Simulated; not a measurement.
**C₄H₆F₂O: one molecule under many settings**

How do the results and run time of C₄H₆F₂O respond when the settings are drawn wide?

Program: an electronic-structure code, Gaussian basis. Level of theory: the settings change from run to run. These are calculated values, not measurements.

## (1) The molecule

The geometry comes from an earlier relaxation with PBE0-D4 in a triple-zeta def2 set; it is a stationary point, not always the lowest conformer.

SMILES `F[C@@H]1CC[C@H](F)O1`, 13 atoms, charge 0, spin multiplicity 1.

Atoms are counted from 1 here; the program's logs count them from 0.

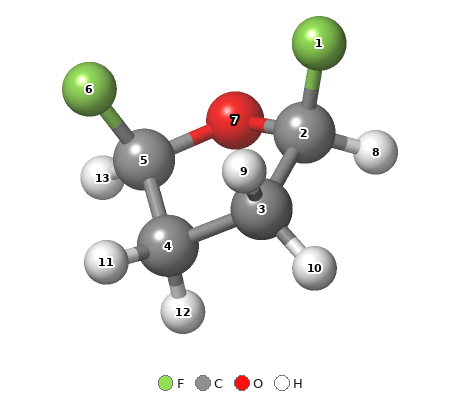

The geometry (fluorine green, carbon grey, oxygen red, hydrogen white); atoms are numbered from 1 in the order of the file.

## (2) CCSD(T)/def2-SVP

Set apart from the defaults: charge +1, multiplicity 2, density fitting with cc-pVTZ-jkfit.

The input, in.yaml:

```yaml
crystal:
  periodic: [false, false, false]
  atoms:
    - {symbol: F, position_ang: [-1.612072, 1.641658, 0.368029]}
    - {symbol: C, position_ang: [-1.246306, 0.319711, 0.299988]}
    - {symbol: C, position_ang: [-0.447764, 0.055085, -0.974425]}
    - {symbol: C, position_ang: [0.838425, -0.591512, -0.466966]}
    - {symbol: C, position_ang: [0.900590, -0.088878, 0.958601]}
    - {symbol: F, position_ang: [1.498312, 1.154351, 0.989491]}
    - {symbol: O, position_ang: [-0.417223, 0.005958, 1.377952]}
    - {symbol: H, position_ang: [-2.167212, -0.257416, 0.407603]}
    - {symbol: H, position_ang: [-0.253486, 1.013736, -1.455959]}
    - {symbol: H, position_ang: [-0.997065, -0.573363, -1.674109]}
    - {symbol: H, position_ang: [1.728165, -0.316353, -1.031441]}
    - {symbol: H, position_ang: [0.757754, -1.680477, -0.453653]}
    - {symbol: H, position_ang: [1.438183, -0.717402, 1.669790]}
basis:
  gaussian: {orbitals: def2-SVP, fitting: {mean_field: cc-pVTZ-jkfit}}
total_charge: 1
magnetization: {spin_polarized: true, initial_magnetization: 1}
hamiltonian: {xc: {name: HF}}
correlation: {method: ccsd_t}
```

Started as:

```sh
$ dft run in.yaml --threads 4 --pin off --events-out ev --progress --plain --max-ram 11315MiB
```

Standard output:

```text
Functional definition: HF
  name "HF"
  cite "Fock, Z. Phys. 61, 126 (1930) doi:10.1007/BF01340294"
  parent pbe
  exchange = exact_x
  correlation = 0
733 factors; integrals over basis functions are off by at most 1.1e-1 eV
mean field evaluation 1: about -11638.3112 eV, gradient 3.6e1 eV
mean field evaluation 2: about -11642.4494 eV, gradient 2.2e1 eV
mean field evaluation 4: about -11644.1959 eV, gradient 1.9e0 eV
mean field evaluation 8: about -11644.5197 eV, gradient 8.5e-1 eV
mean field evaluation 16: about -11645.9389 eV, gradient 2.2e0 eV
mean field evaluation 32: about -11644.5460 eV, gradient 5.5e-1 eV
mean field evaluation 64: about -11644.5411 eV, gradient 6.6e-1 eV
mean field evaluation 96: about -11644.6319 eV, gradient 9.7e-1 eV
mean field evaluation 128: about -11644.3465 eV, gradient 1.8e-1 eV
mean field evaluation 160: about -11644.0237 eV, gradient 1.0e0 eV
mean field evaluation 192: about -11643.7284 eV, gradient 2.7e0 eV
mean field evaluation 224: about -11644.9809 eV, gradient 1.7e-1 eV
mean field evaluation 256: about -11645.8193 eV, gradient 8.7e-1 eV
mean field evaluation 288: about -11644.5172 eV, gradient 1.0e0 eV
mean field evaluation 320: about -11644.4883 eV, gradient 3.2e-1 eV
mean field -11645.96289258 eV, -427.9812423851 hartree, gradient 1.6e-6 eV, S^2 0.761264; 11 other end points of the search recorded, 0 dependent functions left out
determinant -11645.96289258 eV, -427.9812423851 hartree, with singles and doubles -11675.98959718 eV, -429.0847034262 hartree
determinant -11644.97893631 eV, -427.9450826591 hartree, with singles and doubles -11675.43226641 eV, -429.0642218983 hartree
determinant -11643.68150447 eV, -427.8974029186 hartree, with singles and doubles -11674.68222021 eV, -429.0366582090 hartree
7 core orbitals not correlated: weight in the atoms' cores, before any rotation towards them, 1.000 or more for the frozen orbitals, at most 0.000 for the correlated occupied ones
reference -11645.96289258 eV, -427.9812423851 hartree; 21, 20 occupied and 100, 101 virtual orbitals, 733 factors
second order -28.35261268 eV of doubles, -0.00000000 eV of singles
cycle   1  -30.02909435 eV  change   -2.4e-3 eV  update   1.1e-2
cycle   2  -30.03784779 eV  change   -8.8e-3 eV  update   9.6e-3
cycle   3  -30.04602069 eV  change   -8.2e-3 eV  update   9.0e-3
cycle   4  -30.06543093 eV  change   -1.9e-2 eV  update   5.9e-3
cycle   5  -30.07577518 eV  change   -1.0e-2 eV  update   4.6e-3
cycle   6  -30.07570891 eV  change    6.6e-5 eV  update   3.7e-3
cycle   7  -30.07396357 eV  change    1.7e-3 eV  update   3.0e-3
cycle   8  -30.07075048 eV  change    3.2e-3 eV  update   2.6e-3
cycle   9  -30.07480563 eV  change   -4.1e-3 eV  update   2.3e-3
cycle  10  -30.07963059 eV  change   -4.8e-3 eV  update   1.8e-3
cycle  11  -30.08061701 eV  change   -9.9e-4 eV  update   1.4e-3
cycle  12  -30.07870892 eV  change    1.9e-3 eV  update   1.1e-3
cycle  13  -30.07957577 eV  change   -8.7e-4 eV  update   8.3e-4
cycle  14  -30.08105153 eV  change   -1.5e-3 eV  update   5.4e-4
cycle  15  -30.08125504 eV  change   -2.0e-4 eV  update   3.7e-4
cycle  16  -30.08102937 eV  change    2.3e-4 eV  update   2.6e-4
cycle  17  -30.08041379 eV  change    6.2e-4 eV  update   1.8e-4
cycle  18  -30.08048975 eV  change   -7.6e-5 eV  update   9.3e-5
cycle  19  -30.08058246 eV  change   -9.3e-5 eV  update   7.3e-5
cycle  20  -30.08067461 eV  change   -9.2e-5 eV  update   5.1e-5
cycle  21  -30.08069261 eV  change   -1.8e-5 eV  update   3.7e-5
cycle  22  -30.08065968 eV  change    3.3e-5 eV  update   2.7e-5
cycle  23  -30.08061480 eV  change    4.5e-5 eV  update   2.0e-5
cycle  24  -30.08062450 eV  change   -9.7e-6 eV  update   1.0e-5
perturbative correction -0.84204275 eV, -0.0309445005 hartree
Total energy: -11676.88555984 eV, -429.1176294467 hartree
```

Run time: 3 min. Hardware: 4 threads of Arm Neoverse V2, shared host; peak memory 2.2 GiB.

⟨S²⟩ 0.761, T1 0.040.

## (3) B3LYP/aug-cc-pVDZ

Set apart from the defaults: unrestricted orbitals, coordinates scaled by 0.92.

The input, in.yaml:

```yaml
crystal:
  periodic: [false, false, false]
  atoms:
    - {symbol: F, position_ang: [-1.483107, 1.510326, 0.338587]}
    - {symbol: C, position_ang: [-1.146601, 0.294134, 0.275989]}
    - {symbol: C, position_ang: [-0.411943, 0.050678, -0.896471]}
    - {symbol: C, position_ang: [0.771351, -0.544191, -0.429609]}
    - {symbol: C, position_ang: [0.828542, -0.081768, 0.881913]}
    - {symbol: F, position_ang: [1.378447, 1.062003, 0.910332]}
    - {symbol: O, position_ang: [-0.383845, 0.005481, 1.267716]}
    - {symbol: H, position_ang: [-1.993835, -0.236823, 0.374995]}
    - {symbol: H, position_ang: [-0.233207, 0.932638, -1.339482]}
    - {symbol: H, position_ang: [-0.917300, -0.527494, -1.540181]}
    - {symbol: H, position_ang: [1.589912, -0.291044, -0.948926]}
    - {symbol: H, position_ang: [0.697134, -1.546039, -0.417360]}
    - {symbol: H, position_ang: [1.323129, -0.660010, 1.536207]}
basis:
  gaussian: {orbitals: aug-cc-pVDZ}
magnetization: {spin_polarized: true, initial_magnetization: 0}
hamiltonian: {xc: {name: B3LYP}}
```

The command is unchanged.

Standard output:

```text
Functional definition: B3LYP
  name "B3LYP"
  cite "Stephens, Devlin, Chabalowski & Frisch, J. Phys. Chem. 98, 11623 (1994) doi:10.1021/j100096a001"
  cite "Becke, Phys. Rev. A 38, 3098 (1988) doi:10.1103/PhysRevA.38.3098"
  cite "Lee, Yang & Parr, Phys. Rev. B 37, 785 (1988) doi:10.1103/PhysRevB.37.785"
  cite "Vosko, Wilk & Nusair, Can. J. Phys. 58, 1200 (1980) doi:10.1139/p80-159"
  parameter a0 = 0.2
  parameter ax = 0.72
  parameter ac = 0.81
  exchange = (1 - a0 - ax)*slater_x + ax*b88_x + a0*exact_x
  correlation = (1 - ac)*vwn_rpa_c + ac*lyp_c
1847 factors; their error is unknown
mean field evaluation 1: about -11711.5902 eV, gradient 5.5e1 eV
mean field evaluation 2: about -11703.6382 eV, gradient 6.9e1 eV
mean field evaluation 4: about -11724.3038 eV, gradient 4.4e0 eV
mean field evaluation 8: about -11724.3635 eV, gradient 4.9e-2 eV
mean field evaluation 16: about -11724.3793 eV, gradient 6.0e-5 eV
mean field -11724.37930984 eV, -430.8629925668 hartree, gradient 6.0e-5 eV, S^2 0.000000; 0 other end points of the search recorded, 0 dependent functions left out
reference -11724.37968844 eV, -430.8630064802 hartree; 28, 28 occupied and 187, 187 virtual orbitals, 1847 factors
Total energy: -11724.37968844 eV, -430.8630064802 hartree
```

Wall time 7.5 s (4 threads of Arm Neoverse V2, shared host); peak memory 0.9 GiB.

⟨S²⟩ 0.000.

## (4) r2SCAN50/cc-pVTZ

This run has charge -1, multiplicity 2, atoms shaken by 0.15 Å, D3(BJ) dispersion, the search for lower states set to off.

The input, in.yaml:

```yaml
crystal:
  periodic: [false, false, false]
  atoms:
    - {symbol: F, position_ang: [-1.786157, 1.298389, 0.363647]}
    - {symbol: C, position_ang: [-1.088380, 0.340168, 0.653803]}
    - {symbol: C, position_ang: [-0.307912, 0.209441, -1.192324]}
    - {symbol: C, position_ang: [1.004894, -0.791171, -0.448366]}
    - {symbol: C, position_ang: [0.980650, -0.222443, 1.237497]}
    - {symbol: F, position_ang: [1.635351, 1.172367, 0.932899]}
    - {symbol: O, position_ang: [-0.543950, -0.216354, 1.379122]}
    - {symbol: H, position_ang: [-2.036758, -0.335981, 0.565714]}
    - {symbol: H, position_ang: [-0.252311, 0.993071, -1.400684]}
    - {symbol: H, position_ang: [-1.070211, -0.805440, -1.606181]}
    - {symbol: H, position_ang: [1.646400, 0.003434, -0.816126]}
    - {symbol: H, position_ang: [0.745460, -1.702068, -0.167003]}
    - {symbol: H, position_ang: [1.323360, -0.576608, 1.529394]}
basis:
  gaussian: {orbitals: cc-pVTZ}
total_charge: -1
magnetization: {spin_polarized: true, initial_magnetization: 1}
hamiltonian: {xc: {name: r2SCAN50}, dispersion: d3bj}
scf: {lower_state_search: off}
```

Launched as before.

Standard output:

```text
Warning: the engine holds no damping parameters fitted to this dispersion correction and functional, so the run takes those fitted to r2scan50 beside the three-body term, which d3bj leaves out (hamiltonian.dispersion, under Limitations)
Functional definition: r2SCAN50
  name "r2SCAN50"
  cite "Bursch, Neugebauer, Ehlert & Grimme, J. Chem. Phys. 156, 134105 (2022) doi:10.1063/5.0086040"
  cite "Furness, Kaplan, Ning, Perdew & Sun, J. Phys. Chem. Lett. 11, 8208 (2020) doi:10.1021/acs.jpclett.0c02405"
  cite "Furness, Kaplan, Ning, Perdew & Sun, J. Phys. Chem. Lett. 11, 9248 (2020) doi:10.1021/acs.jpclett.0c03077"
  parent r2scan
  parameter a = 0.5
  parameter k0 = 0.174
  parameter k1 = 0.065
  parameter a1 = 4.9479
  exchange = (1 - a)*r2scan_x(k0 = k0, k1 = k1, a1 = a1) + a*exact_x
  correlation = r2scan_c
these checks for a lower state are left out or cut short: stability, starts, cluster_reference, orbital_swaps, neighbouring_geometries, increment
1678 factors; their error is unknown
mean field evaluation 1: about -11684.0946 eV, gradient 3.4e1 eV
mean field evaluation 2: about -11683.9188 eV, gradient 3.4e1 eV
mean field evaluation 4: about -11689.7258 eV, gradient 3.8e0 eV
mean field evaluation 8: about -11689.8339 eV, gradient 2.3e-1 eV
mean field evaluation 16: about -11689.8633 eV, gradient 2.7e-2 eV
mean field evaluation 32: about -11689.8633 eV, gradient 3.4e-4 eV
mean field -11689.86334348 eV, -429.5945541991 hartree, gradient 7.8e-6 eV, S^2 0.764639; 0 other end points of the search recorded, 0 dependent functions left out
reference -11689.86335025 eV, -429.5945544477 hartree; 29, 28 occupied and 265, 266 virtual orbitals, 1678 factors
Total energy: -11689.95753399 eV, -429.5980156362 hartree
Checks for a lower state left out: stability, starts, cluster_reference, orbital_swaps, neighbouring_geometries, increment
```

Run time: 13 s. Hardware: 4 threads of Arm Neoverse V2, shared host; peak memory 1.1 GiB.

⟨S²⟩ 0.765.

## (5) RPBE/cc-pVTZ

Options: charge +1, multiplicity 2, atoms shaken by 0.15 Å, finite nuclei, D3(BJ) dispersion.

The input, in.yaml:

```yaml
crystal:
  periodic: [false, false, false]
  atoms:
    - {symbol: F, position_ang: [-1.409339, 1.532370, 0.511557]}
    - {symbol: C, position_ang: [-1.161008, 0.327601, 0.016222]}
    - {symbol: C, position_ang: [-0.513650, 0.162014, -0.925385]}
    - {symbol: C, position_ang: [0.749182, -0.234374, -0.597693]}
    - {symbol: C, position_ang: [0.969664, 0.041666, 1.307877]}
    - {symbol: F, position_ang: [1.340762, 1.115080, 0.814256]}
    - {symbol: O, position_ang: [-0.399941, 0.019545, 1.404510]}
    - {symbol: H, position_ang: [-2.373561, -0.173742, 0.526944]}
    - {symbol: H, position_ang: [-0.329523, 1.286173, -1.574435]}
    - {symbol: H, position_ang: [-0.931995, -0.649705, -1.728599]}
    - {symbol: H, position_ang: [1.492452, -0.492389, -0.976223]}
    - {symbol: H, position_ang: [0.573641, -1.288285, -0.578811]}
    - {symbol: H, position_ang: [1.488971, -0.906600, 1.446734]}
basis:
  gaussian: {orbitals: cc-pVTZ, nuclear_model: gaussian}
total_charge: 1
magnetization: {spin_polarized: true, initial_magnetization: 1}
hamiltonian: {xc: {name: RPBE}, dispersion: d3bj}
output: {forces: true}
```

Launched as before.

Standard output:

```text
Functional definition: RPBE
  name "RPBE"
  cite "Hammer, Hansen & Nørskov, Phys. Rev. B 59, 7413 (1999) doi:10.1103/PhysRevB.59.7413"
  cite "Perdew, Burke & Ernzerhof, Phys. Rev. Lett. 77, 3865 (1996) doi:10.1103/PhysRevLett.77.3865"
  parameter kappa = 0.804
  parameter beta = 0.06672455060314922
  exchange = rpbe_x(kappa = kappa, mu = beta*pi^2/3)
  correlation = pbe_c(beta = beta)
1475 factors; their error is unknown
mean field evaluation 1: about -11683.5535 eV, gradient 7.8e1 eV
mean field evaluation 2: about -11597.4079 eV, gradient 1.5e2 eV
mean field evaluation 4: about -11701.9729 eV, gradient 4.2e1 eV
mean field evaluation 8: about -11709.0599 eV, gradient 8.5e-1 eV
mean field evaluation 16: about -11709.0061 eV, gradient 1.0e-2 eV
mean field evaluation 32: about -11708.4200 eV, gradient 2.6e0 eV
mean field -11709.00612086 eV, -430.2980382922 hartree, gradient 6.2e-6 eV, S^2 0.753014; 2 other end points of the search recorded, 0 dependent functions left out
the calculation of the forces begins
reference -11709.00615558 eV, -430.2980395680 hartree; 28, 27 occupied and 266, 267 virtual orbitals, 1475 factors
Total energy: -11710.35540332 eV, -430.3476235081 hartree
Atom 0 at    -1.409339     1.532370     0.511557 Å, force    -1.290190     4.422078    -1.683682 eV/Å
Atom 1 at    -1.161008     0.327601     0.016222 Å, force   -18.257654     2.891271    23.907654 eV/Å
Atom 2 at    -0.513650     0.162014    -0.925385 Å, force     9.592215     0.243732   -24.236929 eV/Å
Atom 3 at     0.749182    -0.234374    -0.597693 Å, force    -6.814925    -3.082551     4.987112 eV/Å
Atom 4 at     0.969664     0.041666     1.307877 Å, force    -7.084252    -4.171056    -1.836892 eV/Å
Atom 5 at     1.340762     1.115080     0.814256 Å, force     4.327725     6.077487     0.555853 eV/Å
Atom 6 at    -0.399941     0.019545     1.404510 Å, force     3.428306    -3.366265     2.044948 eV/Å
Atom 7 at    -2.373561    -0.173742     0.526944 Å, force     3.196574     0.045340    -2.345673 eV/Å
Atom 8 at    -0.329523     1.286173    -1.574435 Å, force    -1.181549    -2.517122     1.408333 eV/Å
Atom 9 at    -0.931995    -0.649705    -1.728599 Å, force     0.608146     1.850748     1.291511 eV/Å
Atom 10 at     1.492452    -0.492389    -0.976223 Å, force    13.097346    -0.766476    -7.095698 eV/Å
Atom 11 at     0.573641    -1.288285    -0.578811 Å, force    -0.711872    -2.123174     1.877725 eV/Å
Atom 12 at     1.488971    -0.906600     1.446734 Å, force     1.090129     0.495988     1.125738 eV/Å
Dipole moment:     0.469485    -0.709356    -0.556807 e Å
```

Run time: 7.5 s. Hardware: 4 threads of Arm Neoverse V2, shared host.

Largest force 30.220 eV/Å, ⟨S²⟩ 0.753.

## (6) SVWN5/aug-cc-pVTZ

The input, in.yaml:

```yaml
crystal:
  periodic: [false, false, false]
  atoms:
    - {symbol: F, position_ang: [-1.612072, 1.641658, 0.368029]}
    - {symbol: C, position_ang: [-1.246306, 0.319711, 0.299988]}
    - {symbol: C, position_ang: [-0.447764, 0.055085, -0.974425]}
    - {symbol: C, position_ang: [0.838425, -0.591512, -0.466966]}
    - {symbol: C, position_ang: [0.900590, -0.088878, 0.958601]}
    - {symbol: F, position_ang: [1.498312, 1.154351, 0.989491]}
    - {symbol: O, position_ang: [-0.417223, 0.005958, 1.377952]}
    - {symbol: H, position_ang: [-2.167212, -0.257416, 0.407603]}
    - {symbol: H, position_ang: [-0.253486, 1.013736, -1.455959]}
    - {symbol: H, position_ang: [-0.997065, -0.573363, -1.674109]}
    - {symbol: H, position_ang: [1.728165, -0.316353, -1.031441]}
    - {symbol: H, position_ang: [0.757754, -1.680477, -0.453653]}
    - {symbol: H, position_ang: [1.438183, -0.717402, 1.669790]}
basis:
  gaussian: {orbitals: aug-cc-pVTZ}
hamiltonian: {xc: {name: SVWN5}}
output: {forces: true}
```

Same command.

Standard output:

```text
Functional definition: SVWN5
  name "SVWN5"
  cite "Dirac, Proc. Camb. Phil. Soc. 26, 376 (1930) doi:10.1017/S0305004100016108"
  cite "Slater, Phys. Rev. 81, 385 (1951) doi:10.1103/PhysRev.81.385"
  cite "Vosko, Wilk & Nusair, Can. J. Phys. 58, 1200 (1980) doi:10.1139/p80-159"
  exchange = slater_x
  correlation = vwn5_c
1803 factors; their error is unknown
mean field evaluation 1: about -11629.5802 eV, gradient 8.1e1 eV
mean field evaluation 2: about -11601.6003 eV, gradient 1.4e2 eV
mean field evaluation 4: about -11643.5260 eV, gradient 1.6e1 eV
mean field evaluation 8: about -11643.9274 eV, gradient 6.6e-2 eV
mean field evaluation 16: about -11643.8670 eV, gradient 1.1e-3 eV
mean field -11643.86695012 eV, -427.9042179206 hartree, gradient 2.3e-5 eV, S^2 0.000000; 0 other end points of the search recorded, 0 dependent functions left out
the calculation of the forces begins
reference -11643.86700830 eV, -427.9042200586 hartree; 28, 28 occupied and 432, 432 virtual orbitals, 1803 factors
Total energy: -11643.86700830 eV, -427.9042200586 hartree
Atom 0 at    -1.612072     1.641658     0.368029 Å, force     0.027770     0.039318    -0.023758 eV/Å
Atom 1 at    -1.246306     0.319711     0.299988 Å, force     0.410369     0.087678    -0.183464 eV/Å
Atom 2 at    -0.447764     0.055085    -0.974425 Å, force     0.171431    -0.159464     0.573947 eV/Å
Atom 3 at     0.838425    -0.591512    -0.466966 Å, force    -0.393833     0.354200     0.271781 eV/Å
Atom 4 at     0.900590    -0.088878     0.958601 Å, force    -0.238958     0.073123    -0.406844 eV/Å
Atom 5 at     1.498312     1.154351     0.989491 Å, force     0.000886     0.057701    -0.039263 eV/Å
Atom 6 at    -0.417223     0.005958     1.377952 Å, force     0.035756    -0.007296    -0.069253 eV/Å
Atom 7 at    -2.167212    -0.257416     0.407603 Å, force    -0.309117    -0.181570     0.047691 eV/Å
Atom 8 at    -0.253486     1.013736    -1.455959 Å, force     0.035709     0.300372    -0.106229 eV/Å
Atom 9 at    -0.997065    -0.573363    -1.674109 Å, force    -0.147689    -0.161302    -0.181673 eV/Å
Atom 10 at     1.728165    -0.316353    -1.031441 Å, force     0.256357     0.089326    -0.137359 eV/Å
Atom 11 at     0.757754    -1.680477    -0.453653 Å, force    -0.018101    -0.285071     0.011045 eV/Å
Atom 12 at     1.438183    -0.717402     1.669790 Å, force     0.169420    -0.207015     0.243379 eV/Å
Dipole moment:     0.067148    -0.626526    -0.412389 e Å
```

Wall time 4.6 s (4 threads of Arm Neoverse V2, shared host); peak memory 1 GiB.

Largest force 0.620 eV/Å, dipole 3.62 D.

## (7) HF/aug-pcseg-2

Set apart from the defaults: atoms shaken by 0.15 Å, density fitting with def2-universal-jkfit, high accuracy.

The input, in.yaml:

```yaml
crystal:
  periodic: [false, false, false]
  atoms:
    - {symbol: F, position_ang: [-1.630674, 1.719292, 0.276078]}
    - {symbol: C, position_ang: [-1.341190, 0.323052, 0.354722]}
    - {symbol: C, position_ang: [-0.515128, -0.081112, -0.950997]}
    - {symbol: C, position_ang: [0.700802, -0.640620, -0.154571]}
    - {symbol: C, position_ang: [0.770818, -0.156161, 1.159206]}
    - {symbol: F, position_ang: [1.422498, 1.030351, 1.089711]}
    - {symbol: O, position_ang: [-0.256798, -0.073728, 1.381529]}
    - {symbol: H, position_ang: [-2.208692, -0.241452, 0.211101]}
    - {symbol: H, position_ang: [-0.267433, 1.048306, -1.505818]}
    - {symbol: H, position_ang: [-0.933743, -0.596709, -1.785539]}
    - {symbol: H, position_ang: [1.454051, -0.388279, -1.010903]}
    - {symbol: H, position_ang: [0.943352, -2.020781, -0.388278]}
    - {symbol: H, position_ang: [1.406635, -0.562400, 1.383532]}
basis:
  gaussian: {orbitals: aug-pcseg-2, fitting: {mean_field: def2-universal-jkfit}}
hamiltonian: {xc: {name: HF}}
accuracy: high
output: {forces: true}
```

Same command.

Standard output:

```text
Functional definition: HF
  name "HF"
  cite "Fock, Z. Phys. 61, 126 (1930) doi:10.1007/BF01340294"
  parent pbe
  exchange = exact_x
  correlation = 0
639 factors; integrals over basis functions are off by at most 1.2e0 eV
mean field evaluation 1: about -11651.6189 eV, gradient 4.9e1 eV
mean field evaluation 2: about -11655.9082 eV, gradient 2.7e1 eV
mean field evaluation 4: about -11657.3016 eV, gradient 1.2e0 eV
mean field evaluation 8: about -11657.3073 eV, gradient 2.4e-8 eV
mean field -11657.30729824 eV, -428.3981416036 hartree, gradient 2.4e-8 eV, S^2 0.000000; 0 other end points of the search recorded, 0 dependent functions left out
the calculation of the forces begins
reference -11657.30729824 eV, -428.3981416036 hartree; 28, 28 occupied and 432, 432 virtual orbitals, 639 factors
Total energy: -11657.30729824 eV, -428.3981416036 hartree
Atom 0 at    -1.630674     1.719292     0.276078 Å, force     0.788052    -3.801419     1.570626 eV/Å
Atom 1 at    -1.341190     0.323052     0.354722 Å, force     4.072177     1.914861    -4.236311 eV/Å
Atom 2 at    -0.515128    -0.081112    -0.950997 Å, force     1.162167     5.077706     2.015192 eV/Å
Atom 3 at     0.700802    -0.640620    -0.154571 Å, force     4.681689    -6.233625   -15.309370 eV/Å
Atom 4 at     0.770818    -0.156161     1.159206 Å, force     9.436061    10.984504   -18.621150 eV/Å
Atom 5 at     1.422498     1.030351     1.089711 Å, force     1.661510     4.311988     0.155003 eV/Å
Atom 6 at    -0.256798    -0.073728     1.381529 Å, force   -37.177683     4.057209    12.897148 eV/Å
Atom 7 at    -2.208692    -0.241452     0.211101 Å, force    -1.390596    -0.554844     2.549888 eV/Å
Atom 8 at    -0.267433     1.048306    -1.505818 Å, force    -0.228577    -3.569872     1.980865 eV/Å
Atom 9 at    -0.933743    -0.596709    -1.785539 Å, force    -0.624434    -0.961363     0.568029 eV/Å
Atom 10 at     1.454051    -0.388279    -1.010903 Å, force    -0.032679    -0.227746     2.799550 eV/Å
Atom 11 at     0.943352    -2.020781    -0.388278 Å, force    -1.608881     4.373730     1.658993 eV/Å
Atom 12 at     1.406635    -0.562400     1.383532 Å, force    19.261195   -15.371129    11.971536 eV/Å
Dipole moment:    -0.364617    -0.632057    -0.362112 e Å
```

It took 6 s on 4 threads of Arm Neoverse V2, shared host; peak memory 1.1 GiB.

Largest force 39.560 eV/Å, dipole 3.91 D.

(Part 1 of 2 ends here.)
